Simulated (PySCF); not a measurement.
# Geometry relaxation of C₄H₅O (part 1 of 4)

- system: C₄H₅O, multiplicity 2, SMILES C=C(C)[C]=O
- method: B3LYP/def2-TZVPD, UKS, dispersion D3(BJ) (PySCF 2.14.0)

The geometry: force field. Figures and captions count atoms from 1; the log counts them from 0 in places.

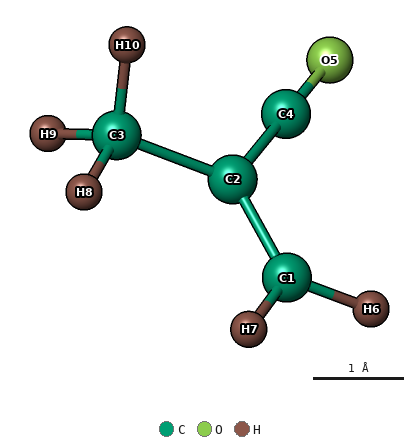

Fig. 1: The starting structure (ball-and-stick view, seen at a tilt; atoms are numbered from 1 in the order of the input). Bond lengths as drawn: C–C 1.34 to 1.50 Å, C–H 1.09 to 1.10 Å and C–O 1.18 Å.

**The input (job.py)**
```python
from pyscf import gto, dft
from pyscf.geomopt.geometric_solver import kernel as optimise

mol = gto.Mole()
mol.atom = '''
C   -0.923380  -1.093190  -0.037210
C    0.112350  -0.239580   0.016670
C   -0.076540   1.247150  -0.046690
C    1.441450  -0.747960   0.138080
O    2.536100  -1.165050   0.238030
H   -0.778400  -2.169830   0.009320
H   -1.946170  -0.740710  -0.129370
H   -1.132210   1.524240  -0.138990
H    0.453230   1.663610  -0.910140
H    0.313570   1.721320   0.860300
'''
mol.charge = 0
mol.verbose = 4
mol.basis = 'def2-tzvpd'
mol.spin = 1
mol.max_memory = 7440
mol.build()

mf = dft.UKS(mol)
mf.xc = 'b3lyp'
mf.disp = 'd3bj'
mf.conv_tol = 1e-09
mf.grids.level = 4
converged, mol_eq = optimise(mf, maxsteps=100)
print('converged:', converged)
print(mol_eq.tostring())

mf.reset(mol_eq)
mol = mol_eq
mf.kernel()
if not mf.converged:
    mf = mf.newton().run(mf.mo_coeff, mf.mo_occ)
energy = mf.e_tot
print('Final energy', energy)
```

Hardware: 4 threads of Arm Neoverse V1, 24 GiB of memory available, shared host.

Launch command:
```bash
OMP_NUM_THREADS=4 python job.py
```

**What the program printed**
```
PySCF version 2.14.0

[INPUT] num. atoms = 10
[INPUT] num. electrons = 37
[INPUT] charge = 0
[INPUT] spin (= nelec alpha-beta = 2S) = 1
[INPUT] symmetry False subgroup None
[INPUT] Mole.unit = angstrom
[INPUT] Symbol           X                Y                Z      unit          X                Y                Z       unit  Magmom
[INPUT]  1 C     -0.923380000000  -1.093190000000  -0.037210000000 AA   -1.744935308901  -2.065829702113  -0.070316709095 Bohr   0.0
[INPUT]  2 C      0.112350000000  -0.239580000000   0.016670000000 AA    0.212310730095  -0.452740584923   0.031501734496 Bohr   0.0
[INPUT]  3 C     -0.076540000000   1.247150000000  -0.046690000000 AA   -0.144639637574   2.356771936251  -0.088231312756 Bohr   0.0
[INPUT]  4 C      1.441450000000  -0.747960000000   0.138080000000 AA    2.723945722254  -1.413439552130   0.260933383280 Bohr   0.0
[INPUT]  5 O      2.536100000000  -1.165050000000   0.238030000000 AA    4.792534424509  -2.201625421425   0.449811509430 Bohr   0.0
[INPUT]  6 H     -0.778400000000  -2.169830000000   0.009320000000 AA   -1.470962815361  -4.100384436865   0.017612247481 Bohr   0.0
[INPUT]  7 H     -1.946170000000  -0.740710000000  -0.129370000000 AA   -3.677728291845  -1.399739037727  -0.244473868735 Bohr   0.0
[INPUT]  8 H     -1.132210000000   1.524240000000  -0.138990000000 AA   -2.139566815494   2.880396148107  -0.262653034053 Bohr   0.0
[INPUT]  9 H      0.453230000000   1.663610000000  -0.910140000000 AA    0.856480571437   3.143767278088  -1.719915335012 Bohr   0.0
[INPUT] 10 H      0.313570000000   1.721320000000   0.860300000000 AA    0.592561420880   3.252823372736   1.625731384963 Bohr   0.0

nuclear repulsion = 149.223635020002
number of shells = 91
number of NR pGTOs = 318
number of NR cGTOs = 233
basis = def2-tzvpd
ecp = {}
Create scanner for <class 'pyscf.grad.uks.Gradients'>
Create scanner for <class 'pyscf.dft.uks.UKS'>

#|     Arguments passed to driver run_optimizer():      |#
customengine              <pyscf.geomopt.geometric_solver.PySCFEngine object>
maxiter                   100
----------------------------------------------------------
Custom engine selected.
Bonds will be generated from interatomic distances less than 1.20 times sum of covalent radii
30 internal coordinates being used (instead of 30 Cartesians)
Internal coordinate system (atoms numbered from 1):
Distance 1-2
Distance 1-6
Distance 1-7
Distance 2-3
Distance 2-4
Distance 3-8
Distance 3-9
Distance 3-10
Distance 4-5
Angle 2-1-7
Angle 6-1-7
Angle 1-2-4
Angle 3-2-4
Angle 2-3-8
Angle 2-3-9
Angle 2-3-10
Angle 8-3-9
Angle 8-3-10
Angle 9-3-10
LinearAngleX 2-4-5
LinearAngleY 2-4-5
Out-of-Plane 1-2-6-7
Out-of-Plane 2-1-3-4
Dihedral 6-1-2-3
Dihedral 6-1-2-4
Dihedral 7-1-2-3
Dihedral 7-1-2-4
Dihedral 1-2-3-8
Dihedral 1-2-3-9
Dihedral 1-2-3-10
Dihedral 4-2-3-8
Dihedral 4-2-3-9
Dihedral 4-2-3-10
Translation-X 1-10
Translation-Y 1-10
Translation-Z 1-10
Rotation-A 1-10
Rotation-B 1-10
Rotation-C 1-10
<class 'geometric.internal.Distance'> : 9
<class 'geometric.internal.Angle'> : 10
<class 'geometric.internal.LinearAngle'> : 2
<class 'geometric.internal.OutOfPlane'> : 2
<class 'geometric.internal.Dihedral'> : 10
<class 'geometric.internal.TranslationX'> : 1
<class 'geometric.internal.TranslationY'> : 1
<class 'geometric.internal.TranslationZ'> : 1
<class 'geometric.internal.RotationA'> : 1
<class 'geometric.internal.RotationB'> : 1
<class 'geometric.internal.RotationC'> : 1
> ===== Optimization Info: ====
> Job type: Energy minimization
> Maximum number of optimization cycles: 100
> Initial / maximum trust radius (Angstrom): 0.100 / 0.300
> Convergence Criteria:
> Will converge when all 5 criteria are reached:
>  |Delta-E| < 1.00e-06
>  RMS-Grad  < 3.00e-04
>  Max-Grad  < 4.50e-04
>  RMS-Disp  < 1.20e-03
>  Max-Disp  < 1.80e-03
> === End Optimization Info ===

Geometry optimization cycle 1
Cartesian coordinates (Angstrom)
 Atom        New coordinates             dX        dY        dZ
   C  -0.923380  -1.093190  -0.037210    0.000000  0.000000  0.000000
   C   0.112350  -0.239580   0.016670    0.000000  0.000000  0.000000
   C  -0.076540   1.247150  -0.046690    0.000000 -0.000000  0.000000
   C   1.441450  -0.747960   0.138080    0.000000  0.000000  0.000000
   O   2.536100  -1.165050   0.238030    0.000000  0.000000 -0.000000
   H  -0.778400  -2.169830   0.009320    0.000000  0.000000  0.000000
   H  -1.946170  -0.740710  -0.129370    0.000000  0.000000  0.000000
   H  -1.132210   1.524240  -0.138990    0.000000  0.000000  0.000000
   H   0.453230   1.663610  -0.910140    0.000000  0.000000  0.000000
   H   0.313570   1.721320   0.860300    0.000000  0.000000  0.000000

WARN: Mole.unit (angstrom) is changed to Bohr

New geometry
   1 C     -0.923380000000  -1.093190000000  -0.037210000000 AA   -1.744935308901  -2.065829702113  -0.070316709095 Bohr
   2 C      0.112350000000  -0.239580000000   0.016670000000 AA    0.212310730095  -0.452740584923   0.031501734496 Bohr
   3 C     -0.076540000000   1.247150000000  -0.046690000000 AA   -0.144639637574   2.356771936251  -0.088231312756 Bohr
   4 C      1.441450000000  -0.747960000000   0.138080000000 AA    2.723945722254  -1.413439552130   0.260933383280 Bohr
   5 O      2.536100000000  -1.165050000000   0.238030000000 AA    4.792534424509  -2.201625421425   0.449811509430 Bohr
   6 H     -0.778400000000  -2.169830000000   0.009320000000 AA   -1.470962815361  -4.100384436865   0.017612247481 Bohr
   7 H     -1.946170000000  -0.740710000000  -0.129370000000 AA   -3.677728291845  -1.399739037727  -0.244473868735 Bohr
   8 H     -1.132210000000   1.524240000000  -0.138990000000 AA   -2.139566815494   2.880396148107  -0.262653034053 Bohr
   9 H      0.453230000000   1.663610000000  -0.910140000000 AA    0.856480571437   3.143767278088  -1.719915335012 Bohr
  10 H      0.313570000000   1.721320000000   0.860300000000 AA    0.592561420880   3.252823372736   1.625731384963 Bohr

******** <class 'pyscf.scf.hf.UKS_Scanner'> ********
method = UKS_Scanner
initial guess = minao
damping factor = 0
level_shift factor = 0
DIIS = <class 'pyscf.scf.diis.CDIIS'>
diis_start_cycle = 1
diis_space = 8
diis_damp = 0
SCF conv_tol = 1e-09
SCF conv_tol_grad = None
SCF max_cycles = 50
direct_scf = True
direct_scf_tol = 1e-13
number electrons alpha = 19  beta = 18
XC library pyscf.dft.libxc version 7.0.0
    S. Lehtola, C. Steigemann, M. J.T. Oliveira, and M. A.L. Marques.,  SoftwareX 7, 1–5 (2018)
XC functionals = b3lyp
    P. J. Stephens, F. J. Devlin, C. F. Chabalowski, and M. J. Frisch.,  J. Phys. Chem. 98, 11623 (1994)
radial grids:
    Treutler-Ahlrichs [JCP 102, 346 (1995); DOI:10.1063/1.469408] (M4) radial grids

becke partition: Becke, JCP 88, 2547 (1988); DOI:10.1063/1.454033
pruning grids: <function nwchem_prune>
grids dens level: 4
symmetrized grids: False
atomic radii adjust function: <function treutler_atomic_radii_adjust>
small_rho_cutoff = 0
Set gradient conv threshold to 3.16228e-05
tot grids = 221232
Calc dispersion correction with DFTD3.
Parameters: xc=b3lyp, version=d3bj, atm=False
init E= -231.211810337808
  alpha nocc = 19  HOMO = -0.141302009435158  LUMO = -0.0964914457227479
  beta  nocc = 18  HOMO = -0.31958946098197  LUMO = -0.141302009435158

WARN: HOMO -0.141302009435158 >= LUMO -0.141302009435158

cycle= 1 E= -230.543995578525  delta_E= 0.668  |g|= 0.564  |ddm|= 2.27
  alpha nocc = 19  HOMO = -0.109717717811019  LUMO = -0.0359726960153416
  beta  nocc = 18  HOMO = -0.229915877038767  LUMO = -0.0491145980592388
  HOMO = -0.109717717811  LUMO = -0.0491145980592  gap/eV = 1.64909
cycle= 2 E= -230.080701357612  delta_E= 0.463  |g|= 1.25  |ddm|= 1.34
  alpha nocc = 19  HOMO = -0.136907660615023  LUMO = -0.0453186117244432
  beta  nocc = 18  HOMO = -0.252102182040012  LUMO = -0.0475976055112965
  HOMO = -0.136907660615  LUMO = -0.0475976055113  gap/eV = 2.43025
cycle= 3 E= -230.665229315748  delta_E= -0.585  |g|= 0.162  |ddm|= 0.778
  alpha nocc = 19  HOMO = -0.155862033038488  LUMO = -0.0444120389791481
  beta  nocc = 18  HOMO = -0.283604423265533  LUMO = -0.0628161314827519
  HOMO = -0.155862033038  LUMO = -0.0628161314828  gap/eV = 2.53191
cycle= 4 E= -230.675757842649  delta_E= -0.0105  |g|= 0.0814  |ddm|= 0.24
  alpha nocc = 19  HOMO = -0.160215242384986  LUMO = -0.0540183786388504
  beta  nocc = 18  HOMO = -0.280271045624648  LUMO = -0.0619512565654302
  HOMO = -0.160215242385  LUMO = -0.0619512565654  gap/eV = 2.67390
cycle= 5 E= -230.678772773933  delta_E= -0.00301  |g|= 0.0239  |ddm|= 0.0895
  alpha nocc = 19  HOMO = -0.157634063920227  LUMO = -0.0468716473447872
  beta  nocc = 18  HOMO = -0.278327775756654  LUMO = -0.0577425773649446
  HOMO = -0.15763406392  LUMO = -0.0577425773649  gap/eV = 2.71819
cycle= 6 E= -230.67910621814  delta_E= -0.000333  |g|= 0.0056  |ddm|= 0.0361
  alpha nocc = 19  HOMO = -0.157981063064092  LUMO = -0.0466431542785759
  beta  nocc = 18  HOMO = -0.278772274812464  LUMO = -0.0566113370648105
  HOMO = -0.157981063064  LUMO = -0.0566113370648  gap/eV = 2.75841
cycle= 7 E= -230.679139254709  delta_E= -3.3e-05  |g|= 0.0044  |ddm|= 0.0139
  alpha nocc = 19  HOMO = -0.158653949119596  LUMO = -0.0466317928752898
  beta  nocc = 18  HOMO = -0.2789735015185  LUMO = -0.0566298581504513
  HOMO = -0.15865394912  LUMO = -0.0566298581505  gap/eV = 2.77622
cycle= 8 E= -230.679153271008  delta_E= -1.4e-05  |g|= 0.00137  |ddm|= 0.00809
  alpha nocc = 19  HOMO = -0.158708385730925  LUMO = -0.0464076277934304
  beta  nocc = 18  HOMO = -0.279157685854997  LUMO = -0.0564389067115314
  HOMO = -0.158708385731  LUMO = -0.0564389067115  gap/eV = 2.78289
cycle= 9 E= -230.679155014497  delta_E= -1.74e-06  |g|= 0.000357  |ddm|= 0.0036
  alpha nocc = 19  HOMO = -0.15867359893754  LUMO = -0.0463407000927803
  beta  nocc = 18  HOMO = -0.279121956744113  LUMO = -0.0563936019553487
  HOMO = -0.158673598938  LUMO = -0.0563936019553  gap/eV = 2.78318
cycle= 10 E= -230.679155091177  delta_E= -7.67e-08  |g|= 0.000183  |ddm|= 0.000822
  alpha nocc = 19  HOMO = -0.15869252595272  LUMO = -0.0463638914310493
  beta  nocc = 18  HOMO = -0.279146237958326  LUMO = -0.0564120445037979
  HOMO = -0.158692525953  LUMO = -0.0564120445038  gap/eV = 2.78319
cycle= 11 E= -230.679155115176  delta_E= -2.4e-08  |g|= 5.18e-05  |ddm|= 0.000332
  alpha nocc = 19  HOMO = -0.158689091380097  LUMO = -0.0463681487879385
  beta  nocc = 18  HOMO = -0.279138417757302  LUMO = -0.0564098578073658
  HOMO = -0.15868909138  LUMO = -0.0564098578074  gap/eV = 2.78316
cycle= 12 E= -230.679155118849  delta_E= -3.67e-09  |g|= 2.11e-05  |ddm|= 0.000139
  alpha nocc = 19  HOMO = -0.158690409425123  LUMO = -0.0463685265119451
  beta  nocc = 18  HOMO = -0.279139484137698  LUMO = -0.0564116232794424
  HOMO = -0.158690409425  LUMO = -0.0564116232794  gap/eV = 2.78315
cycle= 13 E= -230.679155119443  delta_E= -5.94e-10  |g|= 6.29e-06  |ddm|= 7.1e-05
  alpha nocc = 19  HOMO = -0.158689829352934  LUMO = -0.0463682298244063
  beta  nocc = 18  HOMO = -0.279137986789571  LUMO = -0.0564105623419437
  HOMO = -0.158689829353  LUMO = -0.0564105623419  gap/eV = 2.78316
Extra cycle  E= -230.679155119488  delta_E= -4.54e-11  |g|= 6.03e-06  |ddm|= 2.1e-05
converged SCF energy = -230.679155119488  <S^2> = 0.76684124  2S+1 = 2.0167709

******** <class 'pyscf.grad.rhf.Gradients_Scanner'> for <class 'pyscf.scf.hf.UKS_Scanner'> ********
unit = Eh/Bohr
grid_response = False
Calc dispersion correction with DFTD3.
Parameters: xc=b3lyp, version=d3bj, atm=False
--------------- UKS_Scanner gradients ---------------
         x                y                z
0 C     0.0314828657     0.0338598158     0.0013786086
1 C    -0.0628445751     0.0028729681    -0.0050500969
2 C    -0.0093477709    -0.0121342855    -0.0003453623
3 C     0.0294212433    -0.0174727370     0.0028902938
4 O     0.0159736751    -0.0056451954     0.0014432538
5 H     0.0016420982    -0.0039862841     0.0002595432
6 H    -0.0049382689    -0.0008626304    -0.0003611236
7 H    -0.0034522711     0.0065189812    -0.0004840793
8 H     0.0012602132    -0.0016716436    -0.0027880425
9 H     0.0007998871    -0.0014794052     0.0030561345
----------------------------------------------
cycle 1: E = -230.679155119  dE = -230.679  norm(grad) = 0.0891558
Step    0 : Gradient = 2.819e-02/6.311e-02 (rms/max) Energy = -230.6791551195
Hessian Eigenvalues: 2.30000e-02 2.30000e-02 2.57036e-02 ... 4.12520e-01 5.64854e-01 1.18061e+00

Geometry optimization cycle 2
Cartesian coordinates (Angstrom)
 Atom        New coordinates             dX        dY        dZ
   C  -0.934802  -1.160450  -0.035907   -0.011422 -0.067260  0.001303
   C   0.093990  -0.240716   0.015262   -0.018360 -0.001136 -0.001408
   C  -0.025957   1.265353  -0.043293    0.050583  0.018203  0.003397
   C   1.373629  -0.695440   0.131035   -0.067821  0.052520 -0.007045
   O   2.469341  -1.087768   0.230274   -0.066759  0.077282 -0.007756
   H  -0.811040  -2.233470   0.008834   -0.032640 -0.063640 -0.000486
   H  -1.949625  -0.805077  -0.127542   -0.003455 -0.064367  0.001828
   H  -1.078659   1.522749  -0.134720    0.053551 -0.001491  0.004270
   H   0.501042   1.688785  -0.900772    0.047812  0.025175  0.009368
   H   0.362388   1.746077   0.856922    0.048818  0.024757 -0.003378
New geometry
   1 C     -0.934801647094  -1.160450108724  -0.035907442769 AA   -1.766519093799  -2.192932886710  -0.067855232667 Bohr
   2 C      0.093989578346  -0.240715978411   0.015262447282 AA    0.177614561636  -0.454887273004   0.028841845354 Bohr
   3 C     -0.025957305008   1.265353160059  -0.043292998019 AA   -0.049052197398   2.391170923364  -0.081811909367 Bohr
   4 C      1.373628820446  -0.695439671098   0.131035453241 AA    2.595782267453  -1.314190514532   0.247621119234 Bohr
   5 O      2.469341414380  -1.087767553835   0.230273560641 AA    4.666378981224  -2.055582763936   0.435153963340 Bohr
   6 H     -0.811039898187  -2.233469507366   0.008834004893 AA   -1.532643283668  -4.220645676490   0.016693849830 Bohr
   7 H     -1.949624788101  -0.805076959692  -0.127542280806 AA   -3.684256895173  -1.521374963015  -0.241019980026 Bohr
   8 H     -1.078659432725   1.522748796123  -0.134720478968 AA   -2.038370909529   2.877578181184  -0.254584808620 Bohr
   9 H      0.501042124089   1.688784843380  -0.900771921477 AA    0.946832391399   3.191340837304  -1.702212232290 Bohr
  10 H      0.362388409340   1.746077004172   0.856921819920 AA    0.684814844369   3.299607330286   1.619347549814 Bohr

******** <class 'pyscf.scf.hf.UKS_Scanner'> ********
method = UKS_Scanner
initial guess = minao
damping factor = 0
level_shift factor = 0
DIIS = <class 'pyscf.scf.diis.CDIIS'>
diis_start_cycle = 1
diis_space = 8
diis_damp = 0
SCF conv_tol = 1e-09
SCF conv_tol_grad = None
SCF max_cycles = 50
direct_scf = True
direct_scf_tol = 1e-13
number electrons alpha = 19  beta = 18
XC library pyscf.dft.libxc version 7.0.0
    S. Lehtola, C. Steigemann, M. J.T. Oliveira, and M. A.L. Marques.,  SoftwareX 7, 1–5 (2018)
XC functionals = b3lyp
    P. J. Stephens, F. J. Devlin, C. F. Chabalowski, and M. J. Frisch.,  J. Phys. Chem. 98, 11623 (1994)
radial grids:
    Treutler-Ahlrichs [JCP 102, 346 (1995); DOI:10.1063/1.469408] (M4) radial grids
```

The PySCF run behind this (10 atoms in its input) took 9.5 min (wall time) on 4 threads of Arm Neoverse V1. The machine was shared with other jobs, which can slow a run.
